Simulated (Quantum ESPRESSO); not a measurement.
# CdTe (F-43m): modes at Γ and the response to a field, part 2 of 2

Which modes does CdTe (F-43m) have at the zone centre?

Quantum ESPRESSO 7.5; DFT LDA, scalar-relativistic, plane waves, GBRV ultrasoft pseudopotentials.

So far. Step 2 (A first look): A gap of 0.50 eV opens on this mesh, so the crystal is taken as an insulator; the start stands at -1.4 GPa. Step 4 (Ground state): The cell stands at 0.054 GPa, close enough for phonons. The relaxed cell has a = 6.414 Å (conventional setting).

## Step 5: Zone-centre response

At q = 0 one unit cell holds all displacements; symmetry groups them into irreducible representations that are solved one by one. The response to a field gives ε∞ and the Born charges, which polar modes need.

The input, ph.in:

```
phonons
&inputph
   prefix = 'x'
   outdir = './tmp'
   fildyn = 'g.dyn'
   tr2_ph = 1.0d-18
   epsil = .true.
/
0.000000000000 0.000000000000 0.000000000000
```

On the command line:

```
> OMP_NUM_THREADS=1 mpirun -n 4 ph.x -nk 4 -in ph.in > ph.out
```

What it wrote:

```text
[banners, grids, parts of the stress and lines that vanish by symmetry left out]
[banner, memory and clock lines left out]
Program PHONON v.7.5

     ./tmp/x.save/

     IMPORTANT: XC functional enforced from input :
     Exchange-correlation= PZ
                           (   1   1   0   0   0   0   0)
     Any further DFT definition will be discarded
     Please, verify this is what you really want

     G-vector sticks info

     negative rho (up, down):  2.137E-02 0.000E+00
     Reading collected, re-writing distributed wavefunctions in ./tmp/

     Number and degeneracy of irreps per q-point
       N         xq(1)         xq(2)         xq(3)   N irreps
       1   0.000000000   0.000000000   0.000000000       2
        3   3

     Calculation of q =    0.0000000   0.0000000   0.0000000

     phonons

     bravais-lattice index     =            0
     lattice parameter (alat)  =       8.5713  a.u.
     unit-cell volume          =     445.2687 (a.u.)^3
     number of atoms/cell      =            2
     number of atomic types    =            2
     kinetic-energy cut-off    =      40.0000  Ry
     charge density cut-off    =     240.0000  Ry
     convergence threshold     =      1.0E-18
     beta                      =       0.7000
     number of iterations used =            4
     Exchange-correlation= PZ
                           (   1   1   0   0   0   0   0)

     celldm(1)=    8.57128  celldm(2)=    0.00000  celldm(3)=    0.00000
     celldm(4)=    0.00000  celldm(5)=    0.00000  celldm(6)=    0.00000

     crystal axes: (cart. coord. in units of alat)
               a(1) = (  0.0000  0.7071  0.7071 )
               a(2) = (  0.7071  0.0000  0.7071 )
               a(3) = (  0.7071  0.7071  0.0000 )

     reciprocal axes: (cart. coord. in units 2 pi/alat)
               b(1) = ( -0.7071  0.7071  0.7071 )
               b(2) = (  0.7071 -0.7071  0.7071 )
               b(3) = (  0.7071  0.7071 -0.7071 )

     Atoms inside the unit cell:

     Cartesian axes

     site n.  atom      mass           positions (alat units)
        1  Cd    112.4140   tau(    1) = (    0.00000    0.00000    0.00000  )
        2  Te    127.6000   tau(    2) = (    0.35355    0.35355    0.35355  )

     Computing dynamical matrix for
                    q = (   0.0000000   0.0000000   0.0000000 )

     25 Sym.Ops. (with q -> -q+G )

     G cutoff =  446.6249  (  27941 G-vectors)     FFT grid: ( 45, 45, 45)
     G cutoff =  297.7499  (  15185 G-vectors)  smooth grid: ( 36, 36, 36)
     number of k points=    29
                       cart. coord. in units 2pi/alat
        k(    1) = (   0.0000000   0.0000000   0.0000000), wk =   0.0039062
        k(    2) = (   0.0883883   0.0883883  -0.0883883), wk =   0.0312500
        k(    3) = (   0.1767767   0.1767767  -0.1767767), wk =   0.0312500
        [... further k-points left out ...]

     PseudoPot. # 1 for Cd read from file:
     ./pseudo/Cd.upf
     Pseudo is Ultrasoft + core correction, Zval = 12.0
     Using radial grid of  889 points,  6 beta functions with:
                l(1) =   0
                l(2) =   0
                l(3) =   1
                l(4) =   1
                l(5) =   2
                l(6) =   2
     Q(r) pseudized with  6 coefficients,  rinner =    1.000   1.000   1.000
                                                       1.000   1.000

     PseudoPot. # 2 for Te read from file:
     ./pseudo/Te.upf
     Pseudo is Ultrasoft + core correction, Zval =  6.0
     Using radial grid of  891 points,  5 beta functions with:
                l(1) =   0
                l(2) =   0
                l(3) =   1
                l(4) =   1
                l(5) =   2
     Q(r) pseudized with  6 coefficients,  rinner =    1.800   1.800   1.800
                                                       1.800   1.800

     Mode symmetry, T_d (-43m)  point group:

     Electric field:
     Dielectric constant
     Born effective charges as d Force / d E

     Atomic displacements:
     There are    2 irreducible representations

     Representation     1      3 modes -  To be done

     Representation     2      3 modes -  To be done

     Alpha used in Ewald sum =   2.4000

     negative rho (up, down):  2.137E-02 0.000E+00

     Electric Fields Calculation

      iter #   1   av.it.:   7.5
      thresh= 1.000E-02 alpha_mix =  0.700 |ddv_scf|^2 =  2.072E-07

      iter #   2   av.it.:  15.6
      thresh= 4.552E-05 alpha_mix =  0.700 |ddv_scf|^2 =  1.364E-08

      iter #   3   av.it.:  15.1
      thresh= 1.168E-05 alpha_mix =  0.700 |ddv_scf|^2 =  1.301E-10

      iter #   4   av.it.:  15.2
      thresh= 1.140E-06 alpha_mix =  0.700 |ddv_scf|^2 =  2.657E-12

      iter #   5   av.it.:  15.3
      thresh= 1.630E-07 alpha_mix =  0.700 |ddv_scf|^2 =  1.718E-13

      iter #   6   av.it.:  15.5
      thresh= 4.144E-08 alpha_mix =  0.700 |ddv_scf|^2 =  5.461E-15

      iter #   7   av.it.:  15.6
      thresh= 7.390E-09 alpha_mix =  0.700 |ddv_scf|^2 =  6.667E-17

      iter #   8   av.it.:  16.0
      thresh= 8.165E-10 alpha_mix =  0.700 |ddv_scf|^2 =  4.890E-19

     End of electric fields calculation

          Dielectric constant in cartesian axis

          (      11.885060678       0.000000000      -0.000000000 )
          (      -0.000000000      11.885060678       0.000000000 )
          (       0.000000000      -0.000000000      11.885060678 )

          Effective charges (d Force / dE) in cartesian axis without acoustic sum rule applied (asr)

           atom    1  Cd    Mean Z*:        2.20650
      Ex  (        2.20650       -0.00000       -0.00000 )
      Ey  (       -0.00000        2.20650       -0.00000 )
      Ez  (       -0.00000       -0.00000        2.20650 )
           atom    2  Te    Mean Z*:       -2.27055
      Ex  (       -2.27055       -0.00000       -0.00000 )
      Ey  (       -0.00000       -2.27055       -0.00000 )
      Ez  (       -0.00000       -0.00000       -2.27055 )

          Effective charges Sum: Mean:       -0.06405
             -0.06405       -0.00000       -0.00000
             -0.00000       -0.06405       -0.00000
             -0.00000       -0.00000       -0.06405

          Effective charges (d Force / dE) in cartesian axis with asr applied:
           atom    1  Cd    Mean Z*:        2.23852
      E*x (        2.23852       -0.00000        0.00000 )
      E*y (       -0.00000        2.23852       -0.00000 )
      E*z (       -0.00000       -0.00000        2.23852 )
           atom    2  Te    Mean Z*:       -2.23852
      E*x (       -2.23852        0.00000       -0.00000 )
      E*y (        0.00000       -2.23852        0.00000 )
      E*z (        0.00000        0.00000       -2.23852 )

     Representation #   1 modes #   1   2   3

     Self-consistent Calculation

      iter #   1   av.it.:   5.3
      thresh= 1.000E-02 alpha_mix =  0.700 |ddv_scf|^2 =  2.482E-08

      iter #   2   av.it.:  16.2
      thresh= 1.575E-05 alpha_mix =  0.700 |ddv_scf|^2 =  1.856E-09

      iter #   3   av.it.:  16.1
      thresh= 4.309E-06 alpha_mix =  0.700 |ddv_scf|^2 =  8.734E-11

      iter #   4   av.it.:  16.2
      thresh= 9.346E-07 alpha_mix =  0.700 |ddv_scf|^2 =  3.554E-12

      iter #   5   av.it.:  16.0
      thresh= 1.885E-07 alpha_mix =  0.700 |ddv_scf|^2 =  4.779E-14

      iter #   6   av.it.:  16.6
      thresh= 2.186E-08 alpha_mix =  0.700 |ddv_scf|^2 =  3.372E-16

[...]
End of self-consistent calculation

     Convergence has been achieved

     Representation #   2 modes #   4   5   6

     Self-consistent Calculation

[...]
iter #   2   av.it.:  15.9
      thresh= 1.088E-04 alpha_mix =  0.700 |ddv_scf|^2 =  2.346E-07

      iter #   3   av.it.:  15.6
      thresh= 4.844E-05 alpha_mix =  0.700 |ddv_scf|^2 =  7.517E-11

      iter #   4   av.it.:  16.7
      thresh= 8.670E-07 alpha_mix =  0.700 |ddv_scf|^2 =  4.849E-12

      iter #   5   av.it.:  16.6
      thresh= 2.202E-07 alpha_mix =  0.700 |ddv_scf|^2 =  6.572E-14

      iter #   6   av.it.:  16.0
      thresh= 2.564E-08 alpha_mix =  0.700 |ddv_scf|^2 =  4.273E-16

      iter #   7   av.it.:  16.6
      thresh= 2.067E-09 alpha_mix =  0.700 |ddv_scf|^2 =  1.210E-17

      iter #   8   av.it.:  15.9
      thresh= 3.478E-10 alpha_mix =  0.700 |ddv_scf|^2 =  1.600E-19

     End of self-consistent calculation

     Convergence has been achieved

     Number of q in the star =    1
     List of q in the star:
          1   0.000000000   0.000000000   0.000000000

          Dielectric constant in cartesian axis

          (      11.885060678       0.000000000      -0.000000000 )
          (      -0.000000000      11.885060678       0.000000000 )
          (       0.000000000      -0.000000000      11.885060678 )

          Effective charges (d Force / dE) in cartesian axis without acoustic sum rule applied (asr)

           atom    1  Cd    Mean Z*:        2.20650
      Ex  (        2.20650       -0.00000       -0.00000 )
      Ey  (       -0.00000        2.20650       -0.00000 )
      Ez  (       -0.00000       -0.00000        2.20650 )
           atom    2  Te    Mean Z*:       -2.27055
      Ex  (       -2.27055       -0.00000       -0.00000 )
      Ey  (       -0.00000       -2.27055       -0.00000 )
      Ez  (       -0.00000       -0.00000       -2.27055 )

          Effective charges Sum: Mean:       -0.06405
             -0.06405       -0.00000       -0.00000
             -0.00000       -0.06405       -0.00000
             -0.00000       -0.00000       -0.06405

          Effective charges (d Force / dE) in cartesian axis with asr applied:
           atom    1  Cd    Mean Z*:        2.23852
      E*x (        2.23852       -0.00000        0.00000 )
      E*y (       -0.00000        2.23852       -0.00000 )
      E*z (       -0.00000       -0.00000        2.23852 )
           atom    2  Te    Mean Z*:       -2.23852
      E*x (       -2.23852        0.00000       -0.00000 )
      E*y (        0.00000       -2.23852        0.00000 )
      E*z (        0.00000        0.00000       -2.23852 )

     Diagonalizing the dynamical matrix

     q = (    0.000000000   0.000000000   0.000000000 )

 **************************************************************************
     freq (    1) =      -0.184121 [THz] =      -6.141620 [cm-1]
     freq (    2) =      -0.184121 [THz] =      -6.141620 [cm-1]
     freq (    3) =      -0.184121 [THz] =      -6.141620 [cm-1]
     freq (    4) =       4.542974 [THz] =     151.537314 [cm-1]
     freq (    5) =       4.542974 [THz] =     151.537314 [cm-1]
     freq (    6) =       4.542974 [THz] =     151.537314 [cm-1]
 **************************************************************************

     Mode symmetry, T_d (-43m)  point group:

     freq (   1-   3) =         -6.1  [cm-1]   --> T_2  G_15 P_4   I+R
     freq (   4-   6) =        151.5  [cm-1]   --> T_2  G_15 P_4   I+R
```

The job ended after 6.1 min (4 MPI ranks of Intel Xeon at 2.50GHz (Skylake/Cascade Lake), shared host).

Numbers from this step:

```yaml
miss_of_the_charge_sum_rule: 0.06405 e
largest_acoustic_frequency_at_the_zone_centre_before_the_sum_rule: -6.14 cm⁻¹
highest_optical_zone_centre_mode_no_lo_to_term: 151.5 cm⁻¹
lowest_optical_zone_centre_mode: 151.5 cm⁻¹
mean_high_frequency_dielectric_constant: 11.89
largest_born_charge_in_size_third_of_the_trace: 2.271 e
```

Born charge (rows field, columns displacement), before the sum rule (e), principal values of the symmetric part by kind of site:

```csv
atom,atoms with these values,low,middle,high,mean
Cd1,1,2.21,2.21,2.21,2.21
Te2,1,-2.27,-2.27,-2.27,-2.27
```

In full for Te2:

```
-2.27  0.00  0.00
 0.00 -2.27  0.00
 0.00  0.00 -2.27
```

High-frequency dielectric tensor:

```
11.89  0.00  0.00
 0.00 11.89  0.00
 0.00  0.00 11.89
```

The acoustic modes at Γ come out as far as 6.1 cm⁻¹ from zero, where they should vanish, a small numerical error; the Born charges miss their sum rule by 0.064 e, too much: mesh or cutoff is short for the field response.

## Step 6: Zone-centre analysis

A rigid shift of the crystal must cost nothing, but grids and finite bases break this; the acoustic sum rule is imposed before the matrix is diagonalised again. With Born charges the intensities follow, and the static dielectric tensor.

The input, dynmat.in:

```
&input
   fildyn = 'g.dyn'
   asr = 'simple'
   fileig = 'dynmat.eig'
   lperm = .true.
/
```

On the command line:

```
> dynmat.x -in dynmat.in > dynmat.out
```

What it wrote:

```text
[banner, memory and clock lines left out]
Program DYNMAT v.7.5

     Reading Dynamical Matrix from file g.dyn
     ...Force constants read
     ...epsilon and Z* read
     A direction for q was not specified:TO-LO splitting will be absent

     Polarizability (A^3 units)
     multiply by 0.216060 for Clausius-Mossotti correction
        57.153989   -0.000000    0.000000
         0.000000   57.153989   -0.000000
        -0.000000    0.000000   57.153989

     IR activities are in (D/A)^2/amu units

# mode   [cm-1]    [THz]      IR
    1     -0.00   -0.0000    0.0000
    2      0.00    0.0000    0.0000
    3      0.00    0.0000    0.0000
    4    151.67    4.5469    1.9344
    5    151.67    4.5469    1.9344
    6    151.67    4.5469    1.9344

Electronic dielectric permittivity tensor (relative, adimensional)
        11.885061   -0.000000    0.000000
         0.000000   11.885061   -0.000000
        -0.000000    0.000000   11.885061

 ... with zone-center polar mode contributions
        14.603361    0.000000    0.000000
         0.000000   14.603361   -0.000000
         0.000000   -0.000000   14.603361
```

Wall time 1.2 s (1 thread).

Numbers from this step:

| Property | Result |
| --- | --- |
| highest optical zone-centre mode (no LO-TO term) | 151.7 cm⁻¹ |
| lowest optical zone-centre mode | 151.7 cm⁻¹ |
| mean static dielectric constant | 14.60 |

Unit eigenvectors of the mass-weighted matrix after the sum rule; no LO-TO term. The modes at Γ (shares of kinetic energy by element, %):

```csv
mode,frequency (cm⁻¹),symmetry,Cd %,Te %
1,0.0,acoustic,47,53
2,0.0,acoustic,47,53
3,0.0,acoustic,47,53
4,151.7,T2,53,47
5,151.7,T2,53,47
6,151.7,T2,53,47
```

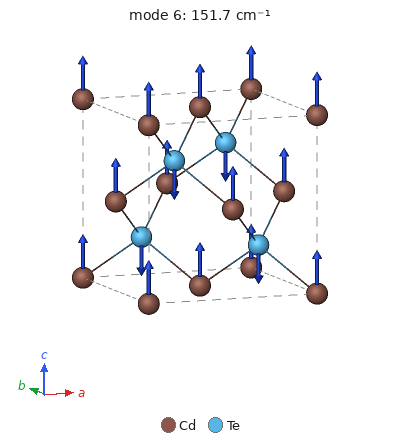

Displacement patterns of mode 6 at Γ; arrows are exaggerated. Bonds to atoms that aren't drawn are left out. Some periodic images of atoms are drawn too.

Degenerate modes summed, no LO-TO term. Lines of the infrared spectrum (strongest = 100):

```csv
position (cm⁻¹),lines merged,label,"IR intensity, relative"
152,3,T2,100
```

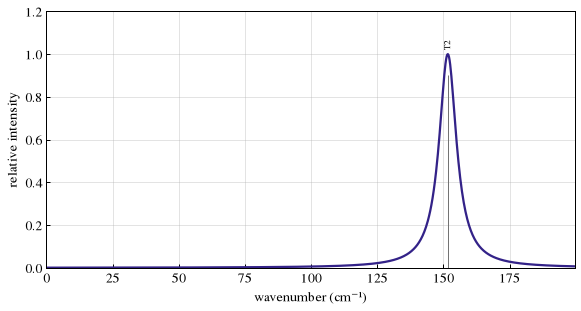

The infrared spectrum, broadened with Lorentzians of width 8 cm⁻¹; bars mark the lines.

Static dielectric tensor (ions relaxed, fixed cell):

```
14.60  0.00  0.00
 0.00 14.60  0.00
 0.00  0.00 14.60
```

The rule moves no optical mode by more than 0.2 cm⁻¹.

## Step 7: Modes along a direction of q (1 0 0)

A longitudinal polar mode sets up a macroscopic field that stiffens it; the term hangs on the direction from which q goes to zero.

The input, dynmat.in:

```
&input
   fildyn = 'g.dyn'
   asr = 'simple'
   fileig = 'dynmat.eig'
   q(1) = 1.0
   q(2) = 0.0
   q(3) = 0.0
/
```

On the command line:

```
> dynmat.x -in dynmat.in > dynmat.out
```

What it wrote:

```text
[banner, memory and clock lines left out]
Program DYNMAT v.7.5

     Reading Dynamical Matrix from file g.dyn
     ...Force constants read
     ...epsilon and Z* read

     Polarizability (A^3 units)
     multiply by 0.216060 for Clausius-Mossotti correction
        57.153989   -0.000000    0.000000
         0.000000   57.153989   -0.000000
        -0.000000    0.000000   57.153989

     IR activities are in (D/A)^2/amu units

# mode   [cm-1]    [THz]      IR
    1     -0.00   -0.0000    0.0000
    2      0.00    0.0000    0.0000
    3      0.00    0.0000    0.0000
    4    151.67    4.5469    1.9344
    5    151.67    4.5469    1.9344
    6    168.12    5.0401    1.9344
```

Elapsed: 1.1 s, on 1 thread.

This step gave:

| Item | Value |
| --- | --- |
| highest mode moved by the LO-TO term | 168.1 cm⁻¹ |

Zone-centre frequencies as printed; negative means imaginary. Modes:

```csv
mode,frequency (cm⁻¹)
1,0
2,0
3,0
4,151.7
5,151.7
6,168.1
```

The field moves one mode, from 152 to 168 cm⁻¹; the others stay.

## Step 8: Results

- space group after relaxation: F-43m
- volume per atom: 33.0 Å³
- gap on the k-mesh: 0.594 eV
- highest optical zone-centre mode (no LO-TO term): 151.7 cm⁻¹
- highest mode moved by the LO-TO term (probably not converged in the k mesh): 168.1 cm⁻¹
- mean high-frequency dielectric constant (probably not converged in the k mesh): 11.9
- largest Born charge in size (third of the trace) (probably not converged in the k mesh): 2.27 e
- mean static dielectric constant (probably not converged in the k mesh): 14.6
- imaginary optical modes at the zone centre (no q mesh in this session): none

At the LDA level the optical modes of CdTe (F-43m) at the zone centre (no LO-TO term) lie at 152 cm⁻¹. Along the directions run, the highest mode that the macroscopic field moves lies at 168 cm⁻¹. Lattice motion raises the mean dielectric constant from 11.89 to 14.60. The Born charges miss their sum rule by 0.064 e, a sign that the k mesh or the cutoff is short for the field response. ε∞, the Born charges and what follows from them are probably not converged in the k mesh. The Lyddane-Sachs-Teller relation holds: (ωLO/ωTO)² is 1.23 and ε₀/ε∞ is 1.23. Left out of this account: PBE with GBRV ultrasoft, since it is gradient-corrected and no frozen-mode check or second program bears its response out; PBEsol with GBRV ultrasoft, since it is gradient-corrected and no frozen-mode check or second program bears its response out. What is said of the levels holds for those shown. These are harmonic frequencies at zero temperature: anharmonic shifts and linewidths and thermal expansion are left out. Spin-orbit coupling is left out, which can matter for the heavy elements here.

[Host names and launcher messages were left out of these logs when they were recorded.]

[Logs are printed without paths, hosts, clocks, repeated set-up lines and the standing remarks that a program may print on its own settings, such as how far it seeks lower states.]

[Hosts, paths, dates, database ids (printed as entryN), source tags and the programs' standing remarks are cut or masked in the printed files.]
